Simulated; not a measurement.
# CH₄SeSn: single points with varied inputs

Aim: run CH₄SeSn under a spread of inputs, and see what each costs and gives.

The runs use an electronic-structure code, Gaussian basis; the settings change from run to run.

### Step 1. The molecule

The geometry comes from an earlier relaxation with PBE0-D4 in a triple-zeta def2 set; it is a stationary point, not always the lowest conformer. Sn takes a core potential in def2 sets; no spin-orbit term is included.

7 atoms, charge 0, spin multiplicity 1.

Atoms are counted from 1 here; the program's logs count them from 0.

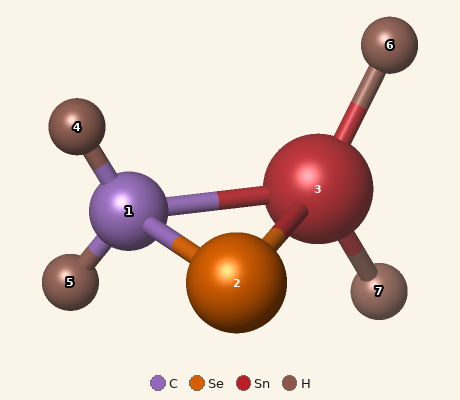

The geometry (carbon purple, selenium orange, tin red, hydrogen brown); atoms are numbered from 1 in the order of the file.

### Step 2. CAM-B3LYP/def2-SVP

Options: density fitting with def2-universal-jkfit.

Contents of in.yaml:

```yaml
crystal:
  periodic: [false, false, false]
  atoms:
    - {symbol: C, position_ang: [-0.708855, -0.426434, -0.700843]}
    - {symbol: Se, position_ang: [-0.356027, -1.692392, 0.808998]}
    - {symbol: Sn, position_ang: [0.699922, 0.554571, 0.532687]}
    - {symbol: H, position_ang: [-1.725664, -0.050103, -0.709943]}
    - {symbol: H, position_ang: [-0.369644, -0.803951, -1.658980]}
    - {symbol: H, position_ang: [0.187546, 1.771920, 1.592240]}
    - {symbol: H, position_ang: [2.334124, 0.578389, 0.090041]}
basis:
  gaussian: {orbitals: def2-SVP, fitting: {mean_field: def2-universal-jkfit}}
hamiltonian: {xc: {name: CAM-B3LYP}}
output: {forces: true}
```

Run with:

```console
$ dft run in.yaml --threads 2 --pin off --events-out ev --progress --plain --max-ram 4352MiB
```

Output:

```text
Functional definition: CAM-B3LYP
  name "CAM-B3LYP"
  cite "Yanai, Tew & Handy, Chem. Phys. Lett. 393, 51 (2004) doi:10.1016/j.cplett.2004.06.011"
  cite "Iikura, Tsuneda, Yanai & Hirao, J. Chem. Phys. 115, 3540 (2001) doi:10.1063/1.1383587"
  cite "Becke, Phys. Rev. A 38, 3098 (1988) doi:10.1103/PhysRevA.38.3098"
  cite "Lee, Yang & Parr, Phys. Rev. B 37, 785 (1988) doi:10.1103/PhysRevB.37.785"
  cite "Vosko, Wilk & Nusair, Can. J. Phys. 58, 1200 (1980) doi:10.1139/p80-159"
  parameter alpha = 0.19
  parameter beta = 0.46
  parameter omega = 0.33/bohr
  parameter ac = 0.81
  # Exact exchange under (alpha + beta erf(omega r))/r, Becke's under what is left of 1/r.
  exchange = (1 - alpha - beta)*b88_x + beta*b88_x_sr(omega) + alpha*exact_x + beta*exact_x_lr(omega)
  correlation = (1 - ac)*vwn5_c + ac*lyp_c
631 factors; integrals over basis functions are off by at most 3.5e-1 eV
631 factors; integrals over basis functions are off by at most 4.9e-7 eV
mean field evaluation 1: about -72272.3482 eV, gradient 3.4e1 eV
mean field evaluation 2: about -72270.8071 eV, gradient 4.1e1 eV
mean field evaluation 4: about -72275.4497 eV, gradient 1.2e0 eV
mean field evaluation 8: about -72275.4561 eV, gradient 2.3e-2 eV
mean field -72275.45611577 eV, -2656.0740221910 hartree, gradient 2.1e-5 eV, S^2 0.000000; 0 other end points of the search recorded, 0 dependent functions left out
the calculation of the forces begins
reference -72275.45623588 eV, -2656.0740266049 hartree; 33, 33 occupied and 59, 59 virtual orbitals, 631 factors
Total energy: -72275.45623588 eV, -2656.0740266049 hartree
Atom 0 at    -0.708855    -0.426434    -0.700843 Å, force     0.075648    -0.080451     0.171816 eV/Å
Atom 1 at    -0.356027    -1.692392     0.808998 Å, force    -0.074086    -0.253596     0.095479 eV/Å
Atom 2 at     0.699922     0.554571     0.532687 Å, force     0.209060     0.247179     0.102655 eV/Å
Atom 3 at    -1.725664    -0.050103    -0.709943 Å, force    -0.309694     0.123982    -0.052731 eV/Å
Atom 4 at    -0.369644    -0.803951    -1.658980 Å, force     0.070105    -0.087518    -0.318554 eV/Å
Atom 5 at     0.187546     1.771920     1.592240 Å, force    -0.010986     0.039369     0.018563 eV/Å
Atom 6 at     2.334124     0.578389     0.090041 Å, force     0.039953     0.011034    -0.017228 eV/Å
Dipole moment:     0.147881     0.466265    -0.159150 e Å
```

It took 1.6 s on 2 threads of Arm Neoverse V2, shared host.

Largest force 0.340 eV/Å, dipole 2.47 D.

### Step 3. HSE06/STO-3G

Options: coordinates scaled by 1.25, D4 dispersion.

Contents of in.yaml:

```yaml
crystal:
  periodic: [false, false, false]
  atoms:
    - {symbol: C, position_ang: [-0.886069, -0.533043, -0.876054]}
    - {symbol: Se, position_ang: [-0.445034, -2.115490, 1.011247]}
    - {symbol: Sn, position_ang: [0.874902, 0.693213, 0.665859]}
    - {symbol: H, position_ang: [-2.157080, -0.062628, -0.887429]}
    - {symbol: H, position_ang: [-0.462055, -1.004939, -2.073725]}
    - {symbol: H, position_ang: [0.234432, 2.214900, 1.990300]}
    - {symbol: H, position_ang: [2.917655, 0.722986, 0.112551]}
basis:
  gaussian: {orbitals: STO-3G}
hamiltonian: {xc: {name: HSE06}, dispersion: d4}
output: {forces: true}
```

Launched as before.

Output:

```text
Functional definition: HSE06
  name "HSE06"
  cite "Heyd, Scuseria & Ernzerhof, J. Chem. Phys. 118, 8207 (2003) doi:10.1063/1.1564060"
  cite "Krukau, Vydrov, Izmaylov & Scuseria, J. Chem. Phys. 125, 224106 (2006) doi:10.1063/1.2404663"
  cite "Heyd & Scuseria, J. Chem. Phys. 120, 7274 (2004) doi:10.1063/1.1668634"
  cite "Ernzerhof & Perdew, J. Chem. Phys. 109, 3313 (1998) doi:10.1063/1.476928"
  cite "Perdew, Burke & Ernzerhof, Phys. Rev. Lett. 77, 3865 (1996) doi:10.1103/PhysRevLett.77.3865"
  parent pbe
  parameter a = 0.25
  parameter omega = 0.11/bohr
  # The whole range is PBE's own exchange, as in plane waves. The composition of these papers is wPBEh.
  exchange = pbe_x - a*pbe_x_sr(omega) + a*exact_x_sr(omega)
  correlation = pbe_c
656 factors; integrals over basis functions are off by at most 3.4e-5 eV
65 factors; integrals over basis functions are off by at most 2.0e-7 eV
mean field evaluation 1: about -228011.1840 eV, gradient 2.3e1 eV
mean field evaluation 2: about -227939.2247 eV, gradient 8.0e1 eV
mean field evaluation 4: about -228013.7184 eV, gradient 1.6e1 eV
mean field evaluation 8: about -228014.5107 eV, gradient 1.2e1 eV
mean field -228015.40199457 eV, -8379.4114689098 hartree, gradient 7.2e-5 eV, S^2 0.000000; 0 other end points of the search recorded, 0 dependent functions left out
the calculation of the forces begins
reference -228015.40201890 eV, -8379.4114698042 hartree; 47, 47 occupied and 7, 7 virtual orbitals, 656 factors
Total energy: -228015.55154910 eV, -8379.4169649374 hartree
Atom 0 at    -0.886069    -0.533043    -0.876054 Å, force     0.140120    -0.356483     0.483193 eV/Å
Atom 1 at    -0.445034    -2.115490     1.011247 Å, force     0.720161     5.345546    -3.217785 eV/Å
Atom 2 at     0.874902     0.693213     0.665859 Å, force    -1.410898    -1.975498    -0.446136 eV/Å
Atom 3 at    -2.157080    -0.062628    -0.887429 Å, force     4.971795    -1.953041    -0.042892 eV/Å
Atom 4 at    -0.462055    -1.004939    -2.073725 Å, force    -1.796501     1.809397     4.693988 eV/Å
Atom 5 at     0.234432     2.214900     1.990300 Å, force     1.241429    -2.854897    -2.522300 eV/Å
Atom 6 at     2.917655     0.722986     0.112551 Å, force    -3.866105    -0.015024     1.051932 eV/Å
Dipole moment:     0.268686     0.678469    -0.155115 e Å
```

Run time: 1.5 s. Hardware: 2 threads of Arm Neoverse V2, shared host.

Largest force 6.281 eV/Å, dipole 3.58 D.

### Step 4. revPBE0/ANO-RCC-VTZP

Options: atoms shaken by 0.15 Å, a grid of angular degree 11, D3(BJ) with three-body dispersion, high accuracy.

Contents of in.yaml:

```yaml
crystal:
  periodic: [false, false, false]
  atoms:
    - {symbol: C, position_ang: [-0.677354, -0.437420, -0.689478]}
    - {symbol: Se, position_ang: [-0.178046, -1.538920, 0.874030]}
    - {symbol: Sn, position_ang: [0.814965, 0.438756, 0.465881]}
    - {symbol: H, position_ang: [-1.891260, 0.061792, -0.354841]}
    - {symbol: H, position_ang: [-0.504689, -0.893528, -1.700743]}
    - {symbol: H, position_ang: [0.044116, 1.859483, 1.549569]}
    - {symbol: H, position_ang: [2.182963, 0.679200, 0.256991]}
basis:
  gaussian: {orbitals: ANO-RCC-VTZP, final_grid: {core_spheres: 5, valence_spheres: 4, degree: 11}}
hamiltonian: {xc: {name: revPBE0}, dispersion: d3bjatm}
accuracy: high
```

The command is unchanged.

Output:

```text
Functional definition: revPBE0
  name "revPBE0"
  cite "Zhang & Yang, Phys. Rev. Lett. 80, 890 (1998) doi:10.1103/PhysRevLett.80.890"
  cite "Adamo & Barone, J. Chem. Phys. 110, 6158 (1999) doi:10.1063/1.478522"
  cite "Perdew, Burke & Ernzerhof, Phys. Rev. Lett. 77, 3865 (1996) doi:10.1103/PhysRevLett.77.3865"
  parameter a = 0.25
  parameter kappa = 1.245
  parameter beta = 0.06672455060314922
  exchange = (1 - a)*pbe_x(kappa = kappa, mu = beta*pi^2/3) + a*exact_x
  correlation = pbe_c(beta = beta)
3682 factors; integrals over basis functions are off by at most 4.9e-9 eV
mean field evaluation 1: about -235278.7260 eV, gradient 4.4e1 eV
mean field evaluation 2: about -235269.2908 eV, gradient 7.0e1 eV
mean field evaluation 4: about -235283.3918 eV, gradient 2.8e0 eV
mean field evaluation 8: about -235283.5486 eV, gradient 3.1e-1 eV
mean field evaluation 16: about -235283.5488 eV, gradient 1.1e-4 eV
mean field -235283.54884109 eV, -8646.5109389929 hartree, gradient 2.5e-8 eV, S^2 0.000000; 0 other end points of the search recorded, 0 dependent functions left out
reference -235283.54884890 eV, -8646.5109392798 hartree; 47, 47 occupied and 150, 150 virtual orbitals, 3682 factors
Total energy: -235283.90804781 eV, -8646.5241395963 hartree
Relativity: scalar
```

Run time: 2.1 min. Hardware: 2 threads of Arm Neoverse V2, shared host; peak memory 1.4 GiB.

### Step 5. B2GP-PLYP/ANO-RCC-VTZP

Contents of in.yaml:

```yaml
crystal:
  periodic: [false, false, false]
  atoms:
    - {symbol: C, position_ang: [-0.708855, -0.426434, -0.700843]}
    - {symbol: Se, position_ang: [-0.356027, -1.692392, 0.808998]}
    - {symbol: Sn, position_ang: [0.699922, 0.554571, 0.532687]}
    - {symbol: H, position_ang: [-1.725664, -0.050103, -0.709943]}
    - {symbol: H, position_ang: [-0.369644, -0.803951, -1.658980]}
    - {symbol: H, position_ang: [0.187546, 1.771920, 1.592240]}
    - {symbol: H, position_ang: [2.334124, 0.578389, 0.090041]}
basis:
  gaussian: {orbitals: ANO-RCC-VTZP}
hamiltonian: {xc: {name: B2GP-PLYP}}
output: {forces: true}
```

Same command.

Output:

```text
Functional definition: B2GP-PLYP
  name "B2GP-PLYP"
  cite "Karton, Tarnopolsky, Lamère, Schatz & Martin, J. Phys. Chem. A 112, 12868 (2008) doi:10.1021/jp801805p"
  cite "Becke, Phys. Rev. A 38, 3098 (1988) doi:10.1103/PhysRevA.38.3098"
  cite "Lee, Yang & Parr, Phys. Rev. B 37, 785 (1988) doi:10.1103/PhysRevB.37.785"
  parameter a = 0.65
  parameter c = 0.36
  exchange = (1 - a)*b88_x + a*exact_x
  correlation = (1 - c)*lyp_c + c*(mp2_os + mp2_ss)
1348 factors; integrals over basis functions are off by at most 8.8e-4 eV
mean field evaluation 1: about -235242.8531 eV, gradient 3.4e1 eV
mean field evaluation 2: about -235242.9547 eV, gradient 3.4e1 eV
mean field evaluation 4: about -235245.7901 eV, gradient 3.5e0 eV
mean field evaluation 8: about -235245.8197 eV, gradient 3.5e-1 eV
mean field evaluation 16: about -235245.8199 eV, gradient 1.8e-4 eV
mean field -235245.81994041 eV, -8645.1244274662 hartree, gradient 3.8e-6 eV, S^2 0.000000; 0 other end points of the search recorded, 0 dependent functions left out
28 core orbitals not correlated: weight in the atoms' cores, before any rotation towards them, 1.000 or more for the frozen orbitals, at most 0.000 for the correlated occupied ones
reference -235245.82008880 eV, -8645.1244329195 hartree; 19, 19 occupied and 150, 150 virtual orbitals, 1348 factors
second order -28.64092677 eV of doubles, -0.00000000 eV of singles
the calculation of the forces begins
Total energy: -235256.13082244 eV, -8645.5033453919 hartree
Relativity: scalar
Atom 0 at    -0.708855    -0.426434    -0.700843 Å, force    -0.127226     0.062838    -0.231876 eV/Å
Atom 1 at    -0.356027    -1.692392     0.808998 Å, force    -0.009430    -0.116131     0.078656 eV/Å
Atom 2 at     0.699922     0.554571     0.532687 Å, force     0.121260     0.170432     0.038165 eV/Å
Atom 3 at    -1.725664    -0.050103    -0.709943 Å, force     0.156962    -0.058974     0.009096 eV/Å
Atom 4 at    -0.369644    -0.803951    -1.658980 Å, force    -0.047044     0.054079     0.151852 eV/Å
Atom 5 at     0.187546     1.771920     1.592240 Å, force     0.044116    -0.106924    -0.086822 eV/Å
Atom 6 at     2.334124     0.578389     0.090041 Å, force    -0.138639    -0.005321     0.040930 eV/Å
Dipole moment:     0.131586     0.454381    -0.172989 e Å
```

Wall time 42 s (2 threads of Arm Neoverse V2, shared host); peak memory 0.82 GiB.

Largest force 0.272 eV/Å, dipole 2.42 D.

### Step 6. PBE-QIDH/x2c-TZVPPall

Options: finite nuclei, high accuracy.

in.yaml: that of step 5 with these lines changed.

```diff
@@ -11,4 +11,5 @@
 basis:
-  gaussian: {orbitals: ANO-RCC-VTZP}
-hamiltonian: {xc: {name: B2GP-PLYP}}
+  gaussian: {orbitals: x2c-TZVPPall, nuclear_model: gaussian}
+hamiltonian: {xc: {name: PBE-QIDH}}
+accuracy: high
 output: {forces: true}
```

Same command.

Output:

```text
Functional definition: PBE-QIDH
  name "PBE-QIDH"
  cite "Brémond, Sancho-García, Pérez-Jiménez & Adamo, J. Chem. Phys. 141, 031101 (2014) doi:10.1063/1.4890314"
  cite "Perdew, Burke & Ernzerhof, Phys. Rev. Lett. 77, 3865 (1996) doi:10.1103/PhysRevLett.77.3865"
  parameter a = 3^(-1/3)
  parameter c = 1/3
  exchange = (1 - a)*pbe_x + a*exact_x
  correlation = (1 - c)*pbe_c + c*(mp2_os + mp2_ss)
3348 factors; integrals over basis functions are off by at most 5.1e-9 eV
mean field evaluation 1: about -235238.1618 eV, gradient 3.0e1 eV
mean field evaluation 2: about -235238.3184 eV, gradient 3.0e1 eV
mean field evaluation 4: about -235240.7210 eV, gradient 2.8e0 eV
mean field evaluation 8: about -235240.7466 eV, gradient 4.0e-1 eV
mean field evaluation 16: about -235240.7469 eV, gradient 1.2e-4 eV
mean field -235240.74690747 eV, -8644.9379969443 hartree, gradient 3.5e-8 eV, S^2 0.000000; 0 other end points of the search recorded, 0 dependent functions left out
28 core orbitals not correlated: weight in the atoms' cores, before any rotation towards them, 1.000 or more for the frozen orbitals, at most 0.000 for the correlated occupied ones
reference -235240.74690851 eV, -8644.9379969827 hartree; 19, 19 occupied and 148, 148 virtual orbitals, 3348 factors
second order -24.41518608 eV of doubles, -0.00000000 eV of singles
the calculation of the forces begins
Total energy: -235248.88530388 eV, -8645.2370774959 hartree
Relativity: scalar
Atom 0 at    -0.708855    -0.426434    -0.700843 Å, force     0.022115     0.005759     0.026847 eV/Å
Atom 1 at    -0.356027    -1.692392     0.808998 Å, force     0.067380     0.302701    -0.144333 eV/Å
Atom 2 at     0.699922     0.554571     0.532687 Å, force    -0.090850    -0.143654    -0.015373 eV/Å
Atom 3 at    -1.725664    -0.050103    -0.709943 Å, force     0.176852    -0.066886     0.026213 eV/Å
Atom 4 at    -0.369644    -0.803951    -1.658980 Å, force    -0.040839     0.053770     0.178548 eV/Å
Atom 5 at     0.187546     1.771920     1.592240 Å, force     0.062611    -0.148087    -0.126813 eV/Å
Atom 6 at     2.334124     0.578389     0.090041 Å, force    -0.197269    -0.003602     0.054909 eV/Å
Dipole moment:     0.135410     0.463349    -0.174651 e Å
```

Run time: 63 s. Hardware: 2 threads of Arm Neoverse V2, shared host; peak memory 1.3 GiB.

Largest force 0.342 eV/Å, dipole 2.47 D.

### Step 7. HSE06/def2-TZVP

Options: D3(BJ) with three-body dispersion, high accuracy, the search for lower states set to off.

in.yaml: that of step 6 with these lines changed.

```diff
@@ -11,5 +11,6 @@
 basis:
-  gaussian: {orbitals: x2c-TZVPPall, nuclear_model: gaussian}
-hamiltonian: {xc: {name: PBE-QIDH}}
+  gaussian: {orbitals: def2-TZVP}
+hamiltonian: {xc: {name: HSE06}, dispersion: d3bjatm}
 accuracy: high
+scf: {lower_state_search: off}
 output: {forces: true}
```

Launched as before.

Output:

```text
Functional definition: HSE06
  name "HSE06"
  cite "Heyd, Scuseria & Ernzerhof, J. Chem. Phys. 118, 8207 (2003) doi:10.1063/1.1564060"
  cite "Krukau, Vydrov, Izmaylov & Scuseria, J. Chem. Phys. 125, 224106 (2006) doi:10.1063/1.2404663"
  cite "Heyd & Scuseria, J. Chem. Phys. 120, 7274 (2004) doi:10.1063/1.1668634"
  cite "Ernzerhof & Perdew, J. Chem. Phys. 109, 3313 (1998) doi:10.1063/1.476928"
  cite "Perdew, Burke & Ernzerhof, Phys. Rev. Lett. 77, 3865 (1996) doi:10.1103/PhysRevLett.77.3865"
  parent pbe
  parameter a = 0.25
  parameter omega = 0.11/bohr
  # The whole range is PBE's own exchange, as in plane waves. The composition of these papers is wPBEh.
  exchange = pbe_x - a*pbe_x_sr(omega) + a*exact_x_sr(omega)
  correlation = pbe_c
these checks for a lower state are left out or cut short: stability, starts, cluster_reference, orbital_swaps, neighbouring_geometries, increment
2783 factors; integrals over basis functions are off by at most 4.3e-9 eV
109 factors; integrals over basis functions are off by at most 1.3e-9 eV
mean field evaluation 1: about -72266.8529 eV, gradient 5.5e1 eV
mean field evaluation 2: about -72249.4164 eV, gradient 8.8e1 eV
mean field evaluation 4: about -72273.9755 eV, gradient 4.0e0 eV
mean field evaluation 8: about -72274.1074 eV, gradient 5.6e-1 eV
mean field evaluation 16: about -72274.1083 eV, gradient 8.9e-5 eV
mean field -72274.10830127 eV, -2656.0244909216 hartree, gradient 4.0e-8 eV, S^2 0.000000; 0 other end points of the search recorded, 0 dependent functions left out
the calculation of the forces begins
reference -72274.10830537 eV, -2656.0244910721 hartree; 33, 33 occupied and 120, 120 virtual orbitals, 2783 factors
Total energy: -72274.23521596 eV, -2656.0291549502 hartree
Atom 0 at    -0.708855    -0.426434    -0.700843 Å, force    -0.007211     0.000646    -0.010981 eV/Å
Atom 1 at    -0.356027    -1.692392     0.808998 Å, force    -0.005730    -0.022197     0.009318 eV/Å
Atom 2 at     0.699922     0.554571     0.532687 Å, force     0.011482     0.018799     0.001765 eV/Å
Atom 3 at    -1.725664    -0.050103    -0.709943 Å, force    -0.004028     0.001771     0.000696 eV/Å
Atom 4 at    -0.369644    -0.803951    -1.658980 Å, force     0.001970    -0.001915    -0.003520 eV/Å
Atom 5 at     0.187546     1.771920     1.592240 Å, force    -0.000927     0.002947     0.003310 eV/Å
Atom 6 at     2.334124     0.578389     0.090041 Å, force     0.004444    -0.000052    -0.000588 eV/Å
Dipole moment:     0.131919     0.469881    -0.184828 e Å
Checks for a lower state left out: stability, starts, cluster_reference, orbital_swaps, neighbouring_geometries, increment
```

It took 11 s on 2 threads of Arm Neoverse V2, shared host; peak memory 0.66 GiB.

Largest force 0.025 eV/Å, dipole 2.51 D.

### Step 8. PBE0-DH/def2-SVPD

Options: charge +1, multiplicity 2, coordinates scaled by 1.25, density fitting with def2-universal-jkfit, a point charge of 1.00 e beside it.

Contents of in.yaml:

```yaml
crystal:
  periodic: [false, false, false]
  atoms:
    - {symbol: C, position_ang: [-0.886069, -0.533043, -0.876054]}
    - {symbol: Se, position_ang: [-0.445034, -2.115490, 1.011247]}
    - {symbol: Sn, position_ang: [0.874902, 0.693213, 0.665859]}
    - {symbol: H, position_ang: [-2.157080, -0.062628, -0.887429]}
    - {symbol: H, position_ang: [-0.462055, -1.004939, -2.073725]}
    - {symbol: H, position_ang: [0.234432, 2.214900, 1.990300]}
    - {symbol: H, position_ang: [2.917655, 0.722986, 0.112551]}
basis:
  gaussian: {orbitals: def2-SVPD, fitting: {mean_field: def2-universal-jkfit}, point_charges: [{charge: 1.00, position_ang: [6.363, 0.485, 0.892]}]}
total_charge: 1
magnetization: {spin_polarized: true, initial_magnetization: 1}
hamiltonian: {xc: {name: PBE0-DH}}
output: {forces: true}
```

Launched as before.

Output:

```text
Functional definition: PBE0-DH
  name "PBE0-DH"
  cite "Brémond & Adamo, J. Chem. Phys. 135, 024106 (2011) doi:10.1063/1.3604569"
  cite "Perdew, Burke & Ernzerhof, Phys. Rev. Lett. 77, 3865 (1996) doi:10.1103/PhysRevLett.77.3865"
  parameter a = 1/2
  parameter c = 1/8
  exchange = (1 - a)*pbe_x + a*exact_x
  correlation = (1 - c)*pbe_c + c*(mp2_os + mp2_ss)
631 factors; integrals over basis functions are off by at most 4.8e-1 eV
mean field evaluation 1: about -72235.7208 eV, gradient 2.8e1 eV
mean field evaluation 2: about -72235.7213 eV, gradient 2.8e1 eV
mean field evaluation 4: about -72240.9416 eV, gradient 6.2e0 eV
mean field evaluation 8: about -72241.2627 eV, gradient 2.8e-1 eV
mean field evaluation 16: about -72241.2987 eV, gradient 1.3e-1 eV
mean field evaluation 32: about -72241.3098 eV, gradient 4.8e-4 eV
mean field evaluation 64: about -72241.3089 eV, gradient 1.6e-1 eV
mean field -72241.30984194 eV, -2654.8191697729 hartree, gradient 9.7e-6 eV, S^2 1.093045; 6 other end points of the search recorded, 0 dependent functions left out
14 core orbitals not correlated: weight in the atoms' cores, before any rotation towards them, 1.000 or more for the frozen orbitals, at most 0.000 for the correlated occupied ones
reference -72241.30987706 eV, -2654.8191710633 hartree; 19, 18 occupied and 92, 93 virtual orbitals, 631 factors
second order -17.04788413 eV of doubles, -0.00000000 eV of singles
the calculation of the forces begins
Total energy: -72243.44086257 eV, -2654.8974833366 hartree
Atom 0 at    -0.886069    -0.533043    -0.876054 Å, force    -0.180442     0.474211    -0.819960 eV/Å
Atom 1 at    -0.445034    -2.115490     1.011247 Å, force    -0.021878     2.393430    -1.923981 eV/Å
Atom 2 at     0.874902     0.693213     0.665859 Å, force    -1.284841    -0.125644    -0.972564 eV/Å
Atom 3 at    -2.157080    -0.062628    -0.887429 Å, force     4.266192    -1.762775     0.312718 eV/Å
Atom 4 at    -0.462055    -1.004939    -2.073725 Å, force    -1.373174     1.317742     4.237960 eV/Å
Atom 5 at     0.234432     2.214900     1.990300 Å, force     0.863002    -2.103228    -1.606361 eV/Å
Atom 6 at     2.917655     0.722986     0.112551 Å, force    -2.553604    -0.201841     0.757463 eV/Å
Dipole moment:    -0.494903     0.272081    -0.290995 e Å
```

Wall time 22 s (2 threads of Arm Neoverse V2, shared host); peak memory 0.36 GiB.

Largest force 4.646 eV/Å, ⟨S²⟩ 1.093. The spin excess of 0.34 shows a contaminated determinant.

(Part 1 of 2 ends here.)
